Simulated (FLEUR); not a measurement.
# Collinear magnetic orders of Mn3GaC with FLEUR, part 2 of 4

Does Mn3GaC prefer parallel or opposed moments?

FLEUR MaX-R8.1; PBE; all-electron FLAPW, Dirac cores, scalar-relativistic bands.

So far. Step 2 (Order 1, typed as ferro +++): After 38 cycles the largest moment stands at 2.00 μB.

**3. Run 2 (antiferro q=(0,0,1/2) +-+-+-)**

Another pattern of signs weighs the neighbour shells otherwise.

This order needs a doubled cell of 10 atoms. The mesh is halved along the doubled vector, so that both cells sample the same points. The k list default-1 (kpts.xml, not shown) is a Γ-centred 8×8×4 mesh.

inp.xml reads:

```
<?xml version="1.0" encoding="UTF-8" standalone="no"?>
<fleurInput fleurInputVersion="0.39">
   <comment>
      Mn3GaC
   </comment>
   <calculationSetup>
      <cutoffs Kmax="4.4" Gmax="13.2" GmaxXC="13.2" numbands="0"/>
      <scfLoop itmax="90" minDistance="0.00002" maxIterBroyd="15" imix="Anderson" alpha="0.05" precondParam="0.0" spinf="2.0" sdNocoIR="T"/>
      <coreElectrons ctail="T" frcor="F" kcrel="0" coretail_lmax="0"/>
      <xcFunctional name="pbe" relativisticCorrections="F"/>
      <magnetism jspins="2"/>
      <soc l_soc="F" theta="0.0" phi="0.0" spav="F"/>
      <expertModes spex="0" secvar="F"/>
      <geometryOptimization l_f="F" forcealpha="1.0" forcemix="BFGS" epsdisp="0.00001" epsforce="0.00001"/>
      <ldaU l_linMix="F" mixParam="0.05" spinf="1.0"/>
   </calculationSetup>
   <cell>
      <bzIntegration valenceElectrons="124.0" mode="hist" fermiSmearingEnergy="0.00183747">
         <kPointListSelection listName="default-1"/>
         <xi:include xmlns:xi="http://www.w3.org/2001/XInclude" href="kpts.xml"> </xi:include>
      </bzIntegration>
      <xi:include xmlns:xi="http://www.w3.org/2001/XInclude" href="sym.xml"> </xi:include>
      <bulkLattice scale="1.0">
         <bravaisMatrix>
            <row-1>    7.3623729814415997     0.0000000000000000     0.0000000000000000</row-1>
            <row-2>    0.0000000000000000     7.3623729814415997     0.0000000000000000</row-2>
            <row-3>    0.0000000000000000     0.0000000000000000    14.7247459628831994</row-3>
         </bravaisMatrix>
      </bulkLattice>
   </cell>
   <atomSpecies>
      <species name="Manganese 3.502" element="Mn" atomicNumber="25">
         <mtSphere radius="2.29" gridPoints="757" logIncrement="0.016"/>
         <atomicCutoffs lmax="8" lnonsphr="6"/>
         <electronConfig flipSpins="F">
            <coreConfig>(1s1/2) (2s1/2) (2p1/2) (2p3/2)</coreConfig>
            <valenceConfig>(3s1/2) (3p1/2) (3p3/2) (4s1/2) (3d3/2) (3d5/2)</valenceConfig>
            <stateOccupation state="(3d3/2)" spinUp="1.251" spinDown="0.749"/>
            <stateOccupation state="(3d5/2)" spinUp="3.0" spinDown="0.0"/>
         </electronConfig>
         <energyParameters s="4" p="4" d="3" f="4"/>
         <lo type="SCLO" l="0" n="3" eDeriv="0"/>
         <lo type="SCLO" l="1" n="3" eDeriv="0"/>
      </species>
      <species name="Manganese -3.502" element="Mn" atomicNumber="25">
         <mtSphere radius="2.29" gridPoints="757" logIncrement="0.016"/>
         <atomicCutoffs lmax="8" lnonsphr="6"/>
         <electronConfig flipSpins="F">
            <coreConfig>(1s1/2) (2s1/2) (2p1/2) (2p3/2)</coreConfig>
            <valenceConfig>(3s1/2) (3p1/2) (3p3/2) (4s1/2) (3d3/2) (3d5/2)</valenceConfig>
            <stateOccupation state="(3d3/2)" spinUp="0.749" spinDown="1.251"/>
            <stateOccupation state="(3d5/2)" spinUp="0.0" spinDown="3.0"/>
         </electronConfig>
         <energyParameters s="4" p="4" d="3" f="4"/>
         <lo type="SCLO" l="0" n="3" eDeriv="0"/>
         <lo type="SCLO" l="1" n="3" eDeriv="0"/>
      </species>
      <species name="Gallium (Ga)" element="Ga" atomicNumber="31">
         <mtSphere radius="2.78" gridPoints="919" logIncrement="0.014"/>
         <atomicCutoffs lmax="10" lnonsphr="8"/>
         <electronConfig flipSpins="F">
            <coreConfig>(1s1/2) (2s1/2) (2p1/2) (2p3/2) (3s1/2) (3p1/2) (3p3/2)</coreConfig>
            <valenceConfig>(4s1/2) (3d3/2) (3d5/2) (4p1/2) (4p3/2)</valenceConfig>
            <stateOccupation state="(4p1/2)" spinUp="0.166667" spinDown="0.166667"/>
            <stateOccupation state="(4p3/2)" spinUp="0.333333" spinDown="0.333333"/>
         </electronConfig>
         <energyParameters s="4" p="4" d="3" f="4"/>
      </species>
      <species name="Carbon (C)" element="C" atomicNumber="6">
         <mtSphere radius="1.3" gridPoints="431" logIncrement="0.024"/>
         <atomicCutoffs lmax="6" lnonsphr="4"/>
         <electronConfig flipSpins="F">
            <coreConfig>(1s1/2)</coreConfig>
            <valenceConfig>(2s1/2) (2p1/2) (2p3/2)</valenceConfig>
            <stateOccupation state="(2p1/2)" spinUp="0.333333" spinDown="0.333333"/>
            <stateOccupation state="(2p3/2)" spinUp="0.666667" spinDown="0.666667"/>
         </electronConfig>
         <energyParameters s="2" p="2" d="3" f="4"/>
      </species>
   </atomSpecies>
   <atomGroups>
      <atomGroup species="Manganese 3.502">
         <relPos label="                   1">.0000000000 1.000/2.000 1.000/4.000</relPos>
         <relPos label="                   3">1.000/2.000 .0000000000 1.000/4.000</relPos>
         <force calculate="T" relaxXYZ="TTT"/>
      </atomGroup>
      <atomGroup species="Manganese -3.502">
         <relPos label="                   2">.0000000000 1.000/2.000 -1.000/4.000</relPos>
         <relPos label="                   4">1.000/2.000 .0000000000 -1.000/4.000</relPos>
         <force calculate="T" relaxXYZ="TTT"/>
      </atomGroup>
      <atomGroup species="Manganese 3.502">
         <relPos label="                   5">1.000/2.000 1.000/2.000 .0000000000</relPos>
         <force calculate="T" relaxXYZ="TTT"/>
      </atomGroup>
      <atomGroup species="Manganese -3.502">
         <relPos label="                   6">1.000/2.000 1.000/2.000 1.000/2.000</relPos>
         <force calculate="T" relaxXYZ="TTT"/>
      </atomGroup>
      <atomGroup species="Gallium (Ga)">
         <relPos label="                   7">.0000000000 .0000000000 .0000000000</relPos>
         <force calculate="T" relaxXYZ="TTT"/>
      </atomGroup>
      <atomGroup species="Gallium (Ga)">
         <relPos label="                   8">.0000000000 .0000000000 1.000/2.000</relPos>
         <force calculate="T" relaxXYZ="TTT"/>
      </atomGroup>
      <atomGroup species="Carbon (C)">
         <relPos label="                   9">1.000/2.000 1.000/2.000 1.000/4.000</relPos>
         <force calculate="T" relaxXYZ="TTT"/>
      </atomGroup>
      <atomGroup species="Carbon (C)">
         <relPos label="                  10">1.000/2.000 1.000/2.000 -1.000/4.000</relPos>
         <force calculate="T" relaxXYZ="TTT"/>
      </atomGroup>
   </atomGroups>
   <output dos="F" band="F" slice="F">
      <bandDOS minEnergy="-.5*Htr" maxEnergy="0.5*Htr" sigma="0.015" storeEVData="T"/>
      <plotting iplot="0" polar="F">
         <plot TwoD="T" vec1="  1.0  0.0  0.0" vec2="  0.0  1.0  0.0" vec3="  0.0  0.0  1.0" zero="  0.0  0.0  0.0" file="plot"/>
      </plotting>
      <moessbauerParams electricFieldGradient="F" isomerShift="F" coreHyperfine="F" valenceHyperfine="F"/>
   </output>
</fleurInput>
```

crystal.txt reads:

```
Mn3GaC
&input film=F cartesian=F /
3.89600000000  0.00000000000  0.00000000000
0.00000000000  3.89600000000  0.00000000000
0.00000000000  0.00000000000  7.79200000000
1.8897261246
1.0 1.0 1.0

10
25 0.00000000000  0.50000000000  0.25000000000 : 3.502
25 0.00000000000  0.50000000000  0.75000000000 : -3.502
25 0.50000000000  0.00000000000  0.25000000000 : 3.502
25 0.50000000000  0.00000000000  0.75000000000 : -3.502
25 0.50000000000  0.50000000000  0.00000000000 : 3.502
25 0.50000000000  0.50000000000  0.50000000000 : -3.502
31 0.00000000000  0.00000000000  0.00000000000
31 0.00000000000  0.00000000000  0.50000000000
6 0.50000000000  0.50000000000  0.25000000000
6 0.50000000000  0.50000000000  0.75000000000

&kpt div1=8 div2=8 div3=4 gamma=T /
```

Command:

```sh
OMP_NUM_THREADS=1 inpgen -f crystal.txt > inpgen.log  # inp.xml is then edited as shown
OMP_NUM_THREADS=1 mpirun -n 8 fleur_MPI > fleur.log
```

The program printed:

```text
[banner, memory and clock lines left out]
Welcome to FLEUR        (www.flapw.de)
      MaX-Release 8.1          (www.max-centre.eu)

 ========== k-point set info ==========
 Selected k-point list: default-1
 k-point list type: mesh
 0 x 0 x 0
 Number of k points: 48

 [... set-up left out ...]
 Iteration:     1   Distance:      22.62438571 me/bohr^3
 Iteration:     2   Distance:      18.89879504 me/bohr^3
 Iteration:     3   Distance:      10.73544043 me/bohr^3
 Iteration:     4   Distance:      10.32017216 me/bohr^3
 Iteration:     5   Distance:       9.60186853 me/bohr^3
 Iteration:     6   Distance:       6.29565463 me/bohr^3
 Iteration:     7   Distance:       5.90000557 me/bohr^3
 Iteration:     8   Distance:       3.44798209 me/bohr^3
[... lines left out ...]
 Iteration:    15   Distance:       1.50384632 me/bohr^3
 Iteration:    16   Distance:       1.52904462 me/bohr^3
 Iteration:    17   Distance:       1.53195879 me/bohr^3
 Iteration:    18   Distance:       1.53409242 me/bohr^3
 Iteration:    19   Distance:       1.53537816 me/bohr^3
 Iteration:    20   Distance:       1.45681592 me/bohr^3

--- out.xml (last complete iteration) ---
<iteration numberForCurrentRun="   20" overallNumber="   20">
         [... left out ...]
         <bandgap value="0.0016603356" units="eV"/>
         <sumValenceSingleParticleEnergies value="-62.6344238973" units="Htr"/>
         <FermiEnergy value="0.4363770534" units="Htr"/>
         [... left out ...]
         <magneticMomentsInMTSpheres units="muBohr">
            <globalMagMoment atomType="1" vec="0.00000   0.00000   2.15973"/>
            <globalMagMoment atomType="2" vec="0.00000   0.00000  -2.15939"/>
            <globalMagMoment atomType="3" vec="0.00000   0.00000   2.25078"/>
            <globalMagMoment atomType="4" vec="0.00000   0.00000  -2.25124"/>
            <globalMagMoment atomType="5" vec="0.00000   0.00000  -0.04347"/>
            <globalMagMoment atomType="6" vec="0.00000   0.00000   0.04353"/>
            <globalMagMoment atomType="7" vec="0.00000   0.00000  -0.07323"/>
            <globalMagMoment atomType="8" vec="0.00000   0.00000   0.07323"/>
         </magneticMomentsInMTSpheres>
         [... left out ...]
         <totalEnergy value="   -10916.4003176052" units="Htr">
            <sumOfEigenvalues value="    -6272.7061434442">
               <coreElectrons value="-6210.0717195469"/>
               <valenceElectrons value="-62.6344238973"/>
            </sumOfEigenvalues>
         [... left out ...]
            <freeEnergy value="-10916.4038767672"/>
            <extrapolationTo0K value="-10916.4020971862"/>
         </totalEnergy>
         <densityConvergence units="me/bohr^3">
            <chargeDensity spin="1" distance="0.7580365774"/>
            <chargeDensity spin="2" distance="0.7383020499"/>
            <overallChargeDensity distance="0.3422077056"/>
            <spinDensity distance="1.4568159203"/>
         </densityConvergence>
      </iteration>
```

Elapsed: 11 min, on 8 MPI ranks of Intel Xeon Platinum 8488C (Sapphire Rapids), shared host; peak memory 1.6 GiB.

The run was cut off at its time limit.

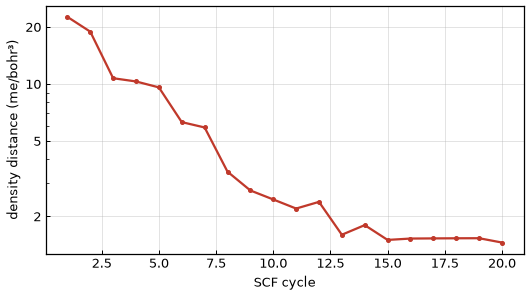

Distance of input and output densities by cycle.

After 20 cycles the density distance stands at 1.5 me/bohr³, above the threshold of 2e-05.

**4. Order 3, typed as antiferro q=(0,1/2,1/2) +-+-+-**

Another pattern of signs weighs the neighbour shells otherwise.

The cell is doubled to 10 atoms to hold this order. The mesh is halved along the doubled vector, so that both cells sample the same points. The k list default-1 (kpts.xml, not shown) is a Γ-centred 8×4×8 mesh.

inp.xml: that of step 3 with these lines changed.

```diff
@@ -25,4 +25,4 @@
             <row-1>    7.3623729814415997     0.0000000000000000     0.0000000000000000</row-1>
-            <row-2>    0.0000000000000000     7.3623729814415997     0.0000000000000000</row-2>
-            <row-3>    0.0000000000000000     0.0000000000000000    14.7247459628831994</row-3>
+            <row-2>    0.0000000000000000    14.7247459628831994     0.0000000000000000</row-2>
+            <row-3>    0.0000000000000000     7.3623729814415997     7.3623729814415997</row-3>
          </bravaisMatrix>
@@ -82,4 +82,3 @@
       <atomGroup species="Manganese 3.502">
-         <relPos label="                   1">.0000000000 1.000/2.000 1.000/4.000</relPos>
-         <relPos label="                   3">1.000/2.000 .0000000000 1.000/4.000</relPos>
+         <relPos label="                   1">.0000000000 .0000000000 1.000/2.000</relPos>
          <force calculate="T" relaxXYZ="TTT"/>
@@ -87,4 +86,3 @@
       <atomGroup species="Manganese -3.502">
-         <relPos label="                   2">.0000000000 1.000/2.000 -1.000/4.000</relPos>
-         <relPos label="                   4">1.000/2.000 .0000000000 -1.000/4.000</relPos>
+         <relPos label="                   2">.0000000000 1.000/2.000 1.000/2.000</relPos>
          <force calculate="T" relaxXYZ="TTT"/>
@@ -92,3 +90,3 @@
       <atomGroup species="Manganese 3.502">
-         <relPos label="                   5">1.000/2.000 1.000/2.000 .0000000000</relPos>
+         <relPos label="                   3">1.000/2.000 -1.000/4.000 1.000/2.000</relPos>
          <force calculate="T" relaxXYZ="TTT"/>
@@ -96,3 +94,11 @@
       <atomGroup species="Manganese -3.502">
-         <relPos label="                   6">1.000/2.000 1.000/2.000 1.000/2.000</relPos>
+         <relPos label="                   4">1.000/2.000 1.000/4.000 1.000/2.000</relPos>
+         <force calculate="T" relaxXYZ="TTT"/>
+      </atomGroup>
+      <atomGroup species="Manganese 3.502">
+         <relPos label="                   5">1.000/2.000 1.000/4.000 .0000000000</relPos>
+         <force calculate="T" relaxXYZ="TTT"/>
+      </atomGroup>
+      <atomGroup species="Manganese -3.502">
+         <relPos label="                   6">1.000/2.000 -1.000/4.000 .0000000000</relPos>
          <force calculate="T" relaxXYZ="TTT"/>
@@ -104,3 +110,3 @@
       <atomGroup species="Gallium (Ga)">
-         <relPos label="                   8">.0000000000 .0000000000 1.000/2.000</relPos>
+         <relPos label="                   8">.0000000000 1.000/2.000 .0000000000</relPos>
          <force calculate="T" relaxXYZ="TTT"/>
@@ -108,3 +114,3 @@
       <atomGroup species="Carbon (C)">
-         <relPos label="                   9">1.000/2.000 1.000/2.000 1.000/4.000</relPos>
+         <relPos label="                   9">1.000/2.000 .0000000000 1.000/2.000</relPos>
          <force calculate="T" relaxXYZ="TTT"/>
@@ -112,3 +118,3 @@
       <atomGroup species="Carbon (C)">
-         <relPos label="                  10">1.000/2.000 1.000/2.000 -1.000/4.000</relPos>
+         <relPos label="                  10">1.000/2.000 1.000/2.000 1.000/2.000</relPos>
          <force calculate="T" relaxXYZ="TTT"/>
```

crystal.txt reads:

```
Mn3GaC
&input film=F cartesian=F /
3.89600000000  0.00000000000  0.00000000000
0.00000000000  7.79200000000  0.00000000000
0.00000000000  3.89600000000  3.89600000000
1.8897261246
1.0 1.0 1.0

10
25 0.00000000000  0.00000000000  0.50000000000 : 3.502
25 0.00000000000  0.50000000000  0.50000000000 : -3.502
25 0.50000000000  0.75000000000  0.50000000000 : 3.502
25 0.50000000000  0.25000000000  0.50000000000 : -3.502
25 0.50000000000  0.25000000000  0.00000000000 : 3.502
25 0.50000000000  0.75000000000  0.00000000000 : -3.502
31 0.00000000000  0.00000000000  0.00000000000
31 0.00000000000  0.50000000000  0.00000000000
6 0.50000000000  0.00000000000  0.50000000000
6 0.50000000000  0.50000000000  0.50000000000

&kpt div1=8 div2=4 div3=8 gamma=T /
```

The program printed:

```text
[banner, memory and clock lines left out]
Welcome to FLEUR        (www.flapw.de)
      MaX-Release 8.1          (www.max-centre.eu)

 ========== k-point set info ==========
 Selected k-point list: default-1
 k-point list type: mesh
 0 x 0 x 0
 Number of k points: 96

 [... set-up left out ...]
 Iteration:     1   Distance:      22.65927508 me/bohr^3
 Iteration:     2   Distance:      19.06773299 me/bohr^3
 Iteration:     3   Distance:      11.69939140 me/bohr^3
 Iteration:     4   Distance:      11.29784492 me/bohr^3
 Iteration:     5   Distance:       8.28546196 me/bohr^3
[...]
<globalMagMoment atomType="3" vec="0.00000   0.00000   2.14401"/>
            <globalMagMoment atomType="4" vec="0.00000   0.00000  -2.14401"/>
            <globalMagMoment atomType="5" vec="0.00000   0.00000   2.14401"/>
            <globalMagMoment atomType="6" vec="0.00000   0.00000  -2.14401"/>
            <globalMagMoment atomType="7" vec="0.00000   0.00000   0.00885"/>
            <globalMagMoment atomType="8" vec="0.00000   0.00000  -0.00884"/>
            <globalMagMoment atomType="9" vec="0.00000   0.00000  -0.03013"/>
            <globalMagMoment atomType="10" vec="0.00000   0.00000   0.03013"/>
         </magneticMomentsInMTSpheres>
[... rest left out ...]
```

Elapsed: 11 min, on 8 MPI ranks; peak memory 2.5 GiB.

The run was cut off at its time limit.

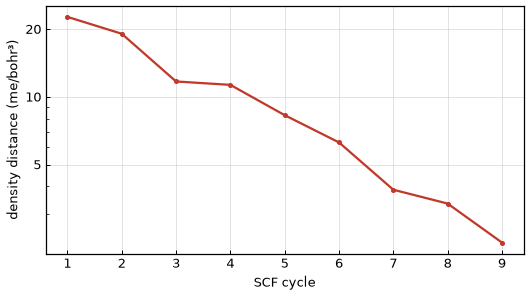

Distance of input and output densities by cycle.

After 9 cycles the density distance stands at 2.2 me/bohr³, still falling.

(Part 2 of 4 ends here.)

[Logs and program files are shortened in this print: banners, set-up blocks, solver, clock and traceback lines can be left out without a mark of their own.]

[Logs are printed without paths, hosts, clocks, repeated set-up lines and the standing remarks that a program may print on its own settings, such as how far it seeks lower states.]

[Hosts, paths, dates, database ids (printed as entryN), source tags and the programs' standing remarks are cut or masked in the printed files.]

[Where a cell is said to come from a database of computed structures, the database is the Materials Project.]
